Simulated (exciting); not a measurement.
# Tl L₃-edge absorption of TlI, all-electron BSE, part 3 of 3

Wanted: the near-edge spectrum and the bound core excitons at the Tl L₃ edge of TlI.

exciting sodium; X-ray absorption, core-level Bethe-Salpeter equation, exchange and statically screened direct term, Tamm-Dancoff, all-electron LAPW+lo LDA.

So far. Step 5 (Independent particles): Maxima (height): 15.6 eV (0.92). The spectrum differs from the singlet run by 24 % r.m.s. Moving the earlier curve by +2.7 eV leaves 9 %. The highest maximum lies at 15.6 eV (0.92), against 7.8 eV (1.00). Step 6 (Exchange alone): Maxima (height): 15.6 eV (0.92). The spectrum is that of the independent-particle run within 1 %.

The database entry behind the starting cell differs from later determinations by our own check (0.1 to 0.3 % short, probably kX units), so it need not match the best structure at ambient conditions.

## Step 8: Ground state with other settings

Level of this step: all-electron LAPW+lo DFT, LDA, ZORA valence, Dirac core, self-consistent field (exciting).

In this try the input is made faulty on purpose, to show what that does.

Input file input.xml:

```
<input>
  <title>TlI</title>
  <structure speciespath="." autormt="false" epslat="1.0e-5">
    <crystal>
      <basevect>7.9330702697 0.0000000000 0.0000000000</basevect>
      <basevect>0.0000000000 7.9330702697 0.0000000000</basevect>
      <basevect>0.0000000000 0.0000000000 7.9330702697</basevect>
    </crystal>
    <species speciesfile="Tl.xml" rmt="2.300">
      <atom coord="0.0000000000 0.0000000000 0.0000000000"/>
    </species>
    <species speciesfile="I.xml" rmt="2.300">
      <atom coord="0.5000000000 0.5000000000 0.5000000000"/>
    </species>
  </structure>
  <groundstate do="fromscratch" xctype="LDA_PW" ngridk="4 4 4" rgkmax="7" gmaxvr="14" nempty="8" swidth="0.001" maxscl="3" epsengy="1e-5"/>
</input>
```

Input file SPECIES.xml, added lines:

```
<lo l="L">  <!-- L = 0, 1, 2, and 3 from Cs on -->
  <wf matchingOrder="0" trialEnergy="0.1500" searchE="false"/>
  <wf matchingOrder="1" trialEnergy="0.1500" searchE="false"/>
  <wf matchingOrder="0" trialEnergy="0.9000" searchE="false"/>
</lo>
```

The run is started by

```sh
$ OMP_NUM_THREADS=1 mpirun -n 4 exciting
```

Numbers of over 12 decimals in the logs are rounded to 6 here.

What it wrote:

```text
EXCITING SODIUM started
********************************************************************************
* Ground-state run starting from atomic densities                              *
********************************************************************************
+ Starting initialization                                                      +
[... lattice and species ...]
 Spin treatment                             :    spin-unpolarised
 Number of Bravais lattice symmetries       :      48
 Number of crystal symmetries               :      48
 k-point grid                               :       4    4    4
 Total number of k-points                   :      10
 k-point set is reduced with crystal symmetries
 R^MT_min * |G+k|_max (rgkmax)              :       7.00000000
 Species with R^MT_min                      :       1 (Tl)
 Maximum |G+k| for APW functions            :       3.04347826
 Maximum |G| for potential and density      :      14.00000000
 G-vector grid sizes                        :      36    36    36
 Total number of G-vectors                  :   23031
 Maximum angular momentum used for
     APW functions                          :       8
     computing H and O matrix elements      :       8
     potential and density                  :       8
     inner part of muffin-tin               :       2
 Total nuclear charge                       :    -134.00000000
 Total electronic charge                    :     134.00000000
 Total core charge                          :      98.00000000
 Total valence charge                       :      36.00000000
 Number of empty states                     :       8
 Total number of valence states             :      27
 Maximum Hamiltonian size                   :     336
 Maximum number of plane-waves              :     280
 Total number of local-orbitals             :      56
 Exchange-correlation type                  :       3
     Perdew-Wang, Phys. Rev. B 45, 13244 (1992)
 Smearing scheme                            :    Gaussian
 Smearing width                             :       0.00100000
 Using multisecant Broyden potential mixing
+ Ending initialization                                                        +
********************************************************************************
* Groundstate module started                                                   *
********************************************************************************
 Output level for this task is set to normal
+ Self-consistent loop started                                                 +
 Density and potential initialised from atomic data
+ SCF iteration number :    1                                                  +
 Total energy                               :    -27382.32920329
 _______________________________________________________________
[...]
Total energy                               :    -27386.56829897
 _______________________________________________________________
 Fermi energy                               :         0.14370682
 Kinetic energy                             :     31035.68486803
 Coulomb energy                             :    -57875.62154504
 Exchange energy                            :      -533.02562561
 Correlation energy                         :       -13.60599636
 DOS at Fermi energy (states/Ha/cell)       :         0.00000000
 Electron charges :
     core                                   :        98.00000000
     core leakage                           :         0.00192647
     valence                                :        36.00000000
     interstitial                           :         5.72202120
     charge in muffin-tin spheres :
                  atom     1    Tl          :        78.27216717
                  atom     2     I          :        50.00581163
     total charge in muffin-tins            :       128.27797880
     total charge                           :       134.00000000
 Estimated fundamental gap                  :         0.06414903
        valence-band maximum at    3      0.5000  0.0000  0.0000
     conduction-band minimum at   10      0.5000  0.5000  0.5000
 RMS change in effective potential (target) :  0.561872E-01  ( 0.100000E-05)
 Absolute change in total energy   (target) :   4.23910      ( 0.100000E-04)
 Charge distance                   (target) :  0.155578E-02  ( 0.100000E-04)
+ Reached self-consistent loops maximum :    3                                 +
 Total energy                               :    -27388.50446568
 _______________________________________________________________
 Fermi energy                               :         0.14063509
 Kinetic energy                             :     31034.29183107
 Coulomb energy                             :    -57876.15316626
 Exchange energy                            :      -533.03723792
 Correlation energy                         :       -13.60589257
 DOS at Fermi energy (states/Ha/cell)       :         0.00000000
 Electron charges :
     core                                   :        98.00000000
     core leakage                           :         0.00192418
     valence                                :        36.00000000
     interstitial                           :         5.74032297
     charge in muffin-tin spheres :
                  atom     1    Tl          :        78.29717472
                  atom     2     I          :        49.96250232
     total charge in muffin-tins            :       128.25967703
     total charge                           :       134.00000000
 Estimated fundamental gap                  :         0.06026142
        valence-band maximum at    3      0.5000  0.0000  0.0000
     conduction-band minimum at   10      0.5000  0.5000  0.5000
+ Self-consistent loop stopped                                                 +
 STATE.OUT is written
********************************************************************************
* Groundstate module stopped                                                   *
********************************************************************************
 Total time spent (seconds)                 :         5.98
- CAUTION! Warnings have been written in file WARNING.OUT !                    -
| EXCITING SODIUM stopped                                                      =
```

Wall time 7.5 s (4 MPI ranks of Arm Neoverse V2, shared host).

The run stopped without converging, so none of its numbers is a property of the system.

The fault put into the input: the self-consistent loop is cut at three steps.

## Step 9: From independent particles to the full kernel

```csv
level,curve passes 0.15 (eV),highest maximum (eV),its height
IP,0.0,15.6,0.92
RPA,0.0,15.6,0.92
singlet,-2.1,7.8,1.00
```

```csv
E (eV),IP,RPA,singlet
-12.0,0.03,0.03,0.04
-11.0,0.03,0.03,0.04
-10.0,0.04,0.04,0.05
-9.0,0.04,0.04,0.05
-8.0,0.04,0.04,0.06
-7.0,0.05,0.05,0.07
-6.0,0.06,0.06,0.08
-5.0,0.06,0.06,0.09
-4.0,0.07,0.07,0.10
-3.0,0.09,0.09,0.13
-2.0,0.10,0.10,0.15
-1.0,0.12,0.12,0.19
0.0,0.15,0.15,0.24
1.0,0.19,0.19,0.31
2.0,0.23,0.23,0.38
3.0,0.27,0.27,0.46
4.0,0.33,0.33,0.57
5.0,0.41,0.41,0.71
6.0,0.51,0.51,0.86
7.0,0.63,0.63,0.97
8.0,0.74,0.74,1.00
9.0,0.81,0.81,0.97
10.0,0.83,0.83,0.92
11.0,0.84,0.84,0.89
12.0,0.84,0.84,0.88
13.0,0.87,0.87,0.88
14.0,0.90,0.90,0.87
15.0,0.91,0.91,0.84
16.0,0.92,0.92,0.81
17.0,0.91,0.91,0.78
18.0,0.90,0.90,0.76
```

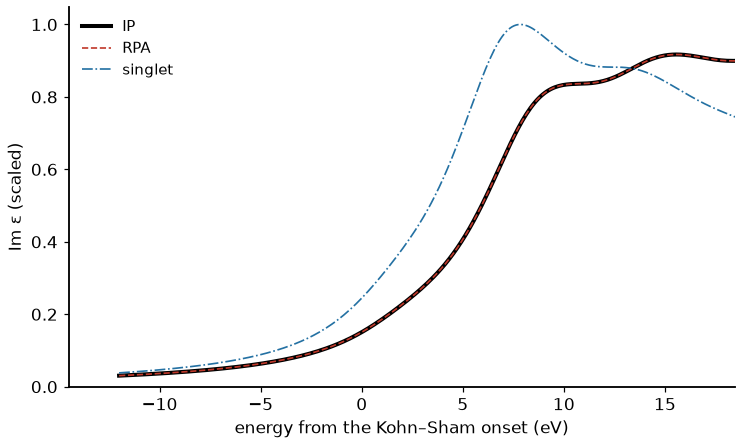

The spectrum at each level.

## Step 10: Outcome

```
absorber and edge   : Tl L₃, atom 1
surroundings        : 8 I at 3.64 Å (cubic, site symmetry m-3m)
first bright state  : 0.61 eV from the Kohn–Sham onset, on this mesh
highest maximum     : 7.8 eV
cost of the BSE run : 21 min on 4 MPI ranks of Arm Neoverse V2, shared host; the last task ran on as many threads
```

What this shows: Is a core exciton bound? No bright one: the first bright state (over 5 % of the brightest) lies at 0.61 eV from the Kohn–Sham onset and at 0.35 eV from the lowest bare transition of its own mesh; weaker or dark states reach down to -0.38 eV. Exchange alone changes the independent-particle spectrum by 0.0 % r.m.s. Binding energies aren't converged on 64 k points, and fine structure above the first lines is partly noise of the mesh. Exchange and the short-range direct term aren't converged in the kernel cutoff. The zero comes from the unshifted 4×4×4 ground-state mesh; it is exact only where the band minimum lies on that mesh. The conduction states carry no spin here, so the exchange coupling to the spinor core hole is only partly held. This core level is treated alone, with no coupling to its spin–orbit partner. The Kohn–Sham onset, 12524 eV, is no photon energy (tabulated edge of the element: 12658 eV): the scale needs a rigid shift. Bands and screening come from semilocal DFT, whose small gap overscreens. Vibrations and energy-dependent lifetimes are left out. The structure is a published determination, not relaxed.

[Banner, clock and machine lines of the logs are left out without a mark of their own.]

[Logs are printed without paths, hosts, clocks, repeated set-up lines and the standing remarks that a program may print on its own settings, such as how far it seeks lower states.]

[Hosts, paths, dates, database ids (printed as entryN), source tags and the programs' standing remarks are cut or masked in the printed files.]
